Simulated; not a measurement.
# C₃H₇Cl₂Ga: a spread of methods and bases, part 2 of 2

Gaussian basis; the settings change from run to run.

### 7 SPW92/STO-3G

Options: unrestricted orbitals.

File in.yaml:

```yaml
crystal:
  periodic: [false, false, false]
  atoms:
    - {symbol: C, position_ang: [0.535108, -0.449011, -1.326427]}
    - {symbol: C, position_ang: [0.374517, 0.214932, 0.035113]}
    - {symbol: C, position_ang: [0.483100, -0.772224, 1.190243]}
    - {symbol: Ga, position_ang: [-1.293881, 1.259165, 0.135215]}
    - {symbol: Cl, position_ang: [-2.249087, 2.106094, -1.586724]}
    - {symbol: Cl, position_ang: [-2.308433, 1.667331, 1.978836]}
    - {symbol: H, position_ang: [-0.225329, -1.217362, -1.490935]}
    - {symbol: H, position_ang: [1.511479, -0.940728, -1.394341]}
    - {symbol: H, position_ang: [0.462780, 0.266162, -2.148273]}
    - {symbol: H, position_ang: [1.156857, 0.976532, 0.149246]}
    - {symbol: H, position_ang: [-0.278980, -1.553605, 1.123969]}
    - {symbol: H, position_ang: [0.373209, -0.287444, 2.162385]}
    - {symbol: H, position_ang: [1.458660, -1.269843, 1.171693]}
basis:
  gaussian: {orbitals: STO-3G}
magnetization: {spin_polarized: true, initial_magnetization: 0}
hamiltonian: {xc: {name: SPW92}}
output: {forces: true}
```

Started as:

```sh
$ dft run in.yaml --threads 4 --pin off --events-out ev --progress --plain --max-ram 11315MiB
```

Log, cut to the lines that bear on the results:

```text
Functional definition: SPW92
  name "SPW92"
  cite "Dirac, Proc. Camb. Phil. Soc. 26, 376 (1930) doi:10.1017/S0305004100016108"
  cite "Slater, Phys. Rev. 81, 385 (1951) doi:10.1103/PhysRev.81.385"
  cite "Perdew & Wang, Phys. Rev. B 45, 13244 (1992) doi:10.1103/PhysRevB.45.13244"
[...]
687 factors; integrals over basis functions are off by at most 6.4e-5 eV
[...]
mean field -79523.62658603 eV, -2922.4393739865 hartree, gradient 2.1e-6 eV, S^2 0.104624; 12 other end points of the search recorded, 0 dependent functions left out
[...]
reference -79523.62661179 eV, -2922.4393749333 hartree; 45, 45 occupied and 13, 13 virtual orbitals, 687 factors
Total energy: -79523.62661179 eV, -2922.4393749333 hartree
Atom 0 at     0.535108    -0.449011    -1.326427 Å, force     0.115550    -0.402223    -0.381010 eV/Å
[...]
Atom 3 at    -1.293881     1.259165     0.135215 Å, force     0.759178    -0.422889    -0.039693 eV/Å
Atom 4 at    -2.249087     2.106094    -1.586724 Å, force     0.672538    -0.668419     1.578104 eV/Å
Atom 5 at    -2.308433     1.667331     1.978836 Å, force     0.726318    -0.268964    -1.669535 eV/Å
Atom 6 at    -0.225329    -1.217362    -1.490935 Å, force    -0.256939    -0.222433     0.014621 eV/Å
Atom 7 at     1.511479    -0.940728    -1.394341 Å, force     0.334138    -0.144008     0.022729 eV/Å
Atom 8 at     0.462780     0.266162    -2.148273 Å, force    -0.029156     0.340130    -0.226290 eV/Å
Atom 9 at     1.156857     0.976532     0.149246 Å, force     0.431492     0.217818     0.036464 eV/Å
Atom 10 at    -0.278980    -1.553605     1.123969 Å, force    -0.254834    -0.209823    -0.080435 eV/Å
Atom 11 at     0.373209    -0.287444     2.162385 Å, force    -0.040352     0.271685     0.303753 eV/Å
Atom 12 at     1.458660    -1.269843     1.171693 Å, force     0.335933    -0.135063    -0.044830 eV/Å
Dipole moment:     0.452679    -0.290817    -0.028048 e Å
```

Run time: 6 s. Hardware: 4 threads of Arm Neoverse V1, shared host.

Largest force 3.601 eV/Å, dipole 2.59 D, ⟨S²⟩ 0.105. The spin excess of 0.10 shows a contaminated determinant.

### 8 rPW86-PBE/cc-pVTZ

This run has charge -1, multiplicity 2, D3(BJ) dispersion, the search for lower states set to full.

Changes to in.yaml since step 7:

```diff
@@ -17,5 +17,7 @@
 basis:
-  gaussian: {orbitals: STO-3G}
-magnetization: {spin_polarized: true, initial_magnetization: 0}
-hamiltonian: {xc: {name: SPW92}}
+  gaussian: {orbitals: cc-pVTZ}
+total_charge: -1
+magnetization: {spin_polarized: true, initial_magnetization: 1}
+hamiltonian: {xc: {name: rPW86-PBE}, dispersion: d3bj}
+scf: {lower_state_search: full}
 output: {forces: true}
```

Same command.

Log, cut to the lines that bear on the results:

```text
Functional definition: rPW86-PBE
  name "rPW86-PBE"
  cite "Murray, Lee & Langreth, J. Chem. Theory Comput. 5, 2754 (2009) doi:10.1021/ct900365q"
  cite "Perdew, Burke & Ernzerhof, Phys. Rev. Lett. 77, 3865 (1996) doi:10.1103/PhysRevLett.77.3865"
  parent pbe
[...]
1821 factors; their error is unknown
[...]
mean field -80704.83987331 eV, -2965.8481616388 hartree, gradient 3.7e-5 eV, S^2 0.752168; 9 other end points of the search recorded, 0 dependent functions left out
[...]
reference -80704.84000849 eV, -2965.8481666068 hartree; 46, 45 occupied and 253, 254 virtual orbitals, 1821 factors
Total energy: -80705.18640800 eV, -2965.8608965539 hartree
Atom 0 at     0.535108    -0.449011    -1.326427 Å, force     0.067764    -0.087697     0.028703 eV/Å
Atom 1 at     0.374517     0.214932     0.035113 Å, force     0.431065     0.242143     0.041253 eV/Å
[...]
Atom 3 at    -1.293881     1.259165     0.135215 Å, force     0.515521    -0.849675    -0.099188 eV/Å
Atom 4 at    -2.249087     2.106094    -1.586724 Å, force    -0.710918     0.753081    -1.349568 eV/Å
Atom 5 at    -2.308433     1.667331     1.978836 Å, force    -0.757406     0.405600     1.467739 eV/Å
Atom 6 at    -0.225329    -1.217362    -1.490935 Å, force    -0.207314    -0.053190     0.027949 eV/Å
Atom 7 at     1.511479    -0.940728    -1.394341 Å, force     0.334123    -0.139465    -0.067780 eV/Å
Atom 8 at     0.462780     0.266162    -2.148273 Å, force    -0.038356     0.100947    -0.079750 eV/Å
Atom 9 at     1.156857     0.976532     0.149246 Å, force     0.209905    -0.173582    -0.018329 eV/Å
Atom 10 at    -0.278980    -1.553605     1.123969 Å, force    -0.206818    -0.042298    -0.048493 eV/Å
Atom 11 at     0.373209    -0.287444     2.162385 Å, force    -0.042502     0.077012     0.100764 eV/Å
Atom 12 at     1.458660    -1.269843     1.171693 Å, force     0.335601    -0.154097     0.044672 eV/Å
Dipole moment:     0.504860    -0.228523    -0.020101 e Å
```

Wall time 63 s (4 threads of Arm Neoverse V1, shared host); peak memory 1.5 GiB.

Largest force 1.701 eV/Å, ⟨S²⟩ 0.752.

### 9 PBE0-DH/aug-cc-pVDZ

Set apart from the defaults: relativity set to scalar.

Changes to in.yaml since step 8:

```diff
@@ -17,7 +17,4 @@
 basis:
-  gaussian: {orbitals: cc-pVTZ}
-total_charge: -1
-magnetization: {spin_polarized: true, initial_magnetization: 1}
-hamiltonian: {xc: {name: rPW86-PBE}, dispersion: d3bj}
-scf: {lower_state_search: full}
+  gaussian: {orbitals: aug-cc-pVDZ}
+hamiltonian: {xc: {name: PBE0-DH}, pseudopotentials: {relativity: scalar}}
 output: {forces: true}
```

Same command.

Log, cut to the lines that bear on the results:

```text
Functional definition: PBE0-DH
  name "PBE0-DH"
  cite "Brémond & Adamo, J. Chem. Phys. 135, 024106 (2011) doi:10.1063/1.3604569"
  cite "Perdew, Burke & Ernzerhof, Phys. Rev. Lett. 77, 3865 (1996) doi:10.1103/PhysRevLett.77.3865"
[...]
2243 factors; integrals over basis functions are off by at most 7.3e-4 eV
[...]
mean field -81102.62708689 eV, -2980.4665721083 hartree, gradient 8.8e-6 eV, S^2 0.000000; 0 other end points of the search recorded, 0 dependent functions left out
22 core orbitals not correlated: weight in the atoms' cores, before any rotation towards them, 1.000 or more for the frozen orbitals, at most 0.000 for the correlated occupied ones
reference -81102.62713212 eV, -2980.4665737705 hartree; 23, 23 occupied and 177, 177 virtual orbitals, 2243 factors
second order -28.25052785 eV of doubles, -0.00000000 eV of singles
[...]
Atom 3 at    -1.293881     1.259165     0.135215 Å, force     0.366292    -0.279588    -0.028401 eV/Å
Atom 4 at    -2.249087     2.106094    -1.586724 Å, force    -0.007002     0.016789    -0.015120 eV/Å
Atom 5 at    -2.308433     1.667331     1.978836 Å, force    -0.007756     0.012412     0.018543 eV/Å
Atom 6 at    -0.225329    -1.217362    -1.490935 Å, force    -0.078205    -0.066149    -0.007765 eV/Å
Atom 7 at     1.511479    -0.940728    -1.394341 Å, force     0.086137    -0.029779     0.002343 eV/Å
Atom 8 at     0.462780     0.266162    -2.148273 Å, force    -0.003025     0.073799    -0.068415 eV/Å
Atom 9 at     1.156857     0.976532     0.149246 Å, force     0.065395     0.068123     0.010280 eV/Å
Atom 10 at    -0.278980    -1.553605     1.123969 Å, force    -0.078028    -0.065550    -0.012330 eV/Å
Atom 11 at     0.373209    -0.287444     2.162385 Å, force    -0.006034     0.054065     0.084687 eV/Å
Atom 12 at     1.458660    -1.269843     1.171693 Å, force     0.086460    -0.028573    -0.006265 eV/Å
Dipole moment:     0.571878    -0.367798    -0.035780 e Å
```

Wall time 34 s (4 threads of Arm Neoverse V1, shared host); peak memory 1 GiB.

Largest force 0.462 eV/Å, dipole 3.27 D.

### 10 BHLYP/def2-TZVPP

This run has high accuracy, the search for lower states set to off.

Changes to in.yaml since step 9:

```diff
@@ -17,4 +17,5 @@
 basis:
-  gaussian: {orbitals: aug-cc-pVDZ}
-hamiltonian: {xc: {name: PBE0-DH}, pseudopotentials: {relativity: scalar}}
-output: {forces: true}
+  gaussian: {orbitals: def2-TZVPP}
+hamiltonian: {xc: {name: BHLYP}}
+accuracy: high
+scf: {lower_state_search: off}
```

Same command.

Log, cut to the lines that bear on the results:

```text
Functional definition: BHLYP
  name "BHLYP"
  cite "Becke, J. Chem. Phys. 98, 1372 (1993) doi:10.1063/1.464304"
  cite "Becke, Phys. Rev. A 38, 3098 (1988) doi:10.1103/PhysRevA.38.3098"
  cite "Lee, Yang & Parr, Phys. Rev. B 37, 785 (1988) doi:10.1103/PhysRevB.37.785"
[...]
5540 factors; integrals over basis functions are off by at most 6.5e-8 eV
[...]
mean field -80651.29333208 eV, -2963.8803625440 hartree, gradient 1.9e-8 eV, S^2 0.000000; 0 other end points of the search recorded, 0 dependent functions left out
reference -80651.29336533 eV, -2963.8803637658 hartree; 45, 45 occupied and 278, 278 virtual orbitals, 5540 factors
Total energy: -80651.29336533 eV, -2963.8803637658 hartree
Checks for a lower state left out: stability, starts, cluster_reference, orbital_swaps, neighbouring_geometries, increment
```

Wall time 32 s (4 threads of Arm Neoverse V1, shared host); peak memory 3 GiB.

### 11 The runs in one table

| level | charge | multiplicity | geometry | functions | energy (eV) | time |
| --- | --- | --- | --- | --- | --- | --- |
| B2GP-PLYP/def2-TZVPD | 1 | 2 | relaxed | 320 | -80616.883 | 57 s |
| RPA/def2-SVPD | 0 | 1 | relaxed | 208 | -80567.318 | 13 s |
| B2PLYP/def2-mTZVP | 0 | 1 | relaxed | 158 | -80631.134 | 12 s |
| wB97/def2-TZVPP | 0 | 1 | shaken | 323 | -80652.217 | 14 s |
| B3LYP/def2-TZVP | 0 | 1 | relaxed | 257 | -80656.285 | 9 s |
| SPW92/STO-3G | 0 | 1 | relaxed | 58 | -79523.627 | 6 s |
| rPW86-PBE/cc-pVTZ | -1 | 2 | relaxed | 299 | -80705.186 | 63 s |
| PBE0-DH/aug-cc-pVDZ | 0 | 1 | relaxed | 222 | -81106.158 | 34 s |
| BHLYP/def2-TZVPP | 0 | 1 | relaxed | 323 | -80651.293 | 32 s |

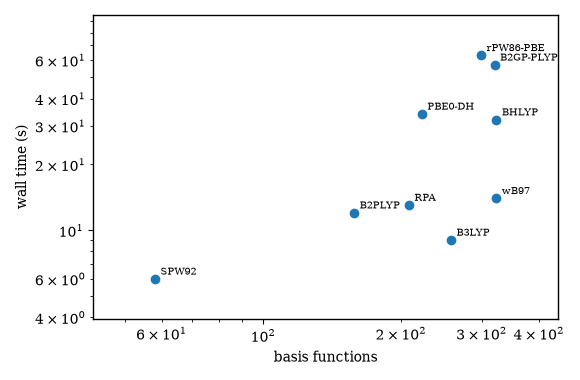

Wall time against the number of basis functions (shared host).

### 12 Summary of results

What follows sums up all 2 parts.

| quantity | value |
| --- | --- |
| runs | 9 |
| quickest | SPW92/STO-3G, 6 s |
| slowest | rPW86-PBE/cc-pVTZ, 63 s |
| spread of total energies, same state and geometry | 1582.5 eV |
| dipole, same state and geometry | 2.59 to 3.27 D |

What this shows: rPW86-PBE/cc-pVTZ took 11 times as long as SPW92/STO-3G. The jobs differ in tasks and options as well as level. Total energies at one charge and spin differ by 1583 eV between levels, so only differences within one level mean anything. Some of these runs are scalar-relativistic and others not, which shifts the totals of all-electron atoms past neon by several eV an atom and more; core potentials, where a basis has them, take the core out of the total altogether. At the PBE0-D4/def2-TZVP geometry and in the same state, the sound runs without point charges leave forces up to 3.60 eV/Å (SPW92/STO-3G). At that geometry and state the dipole changes by 26 % between the lowest and highest value.
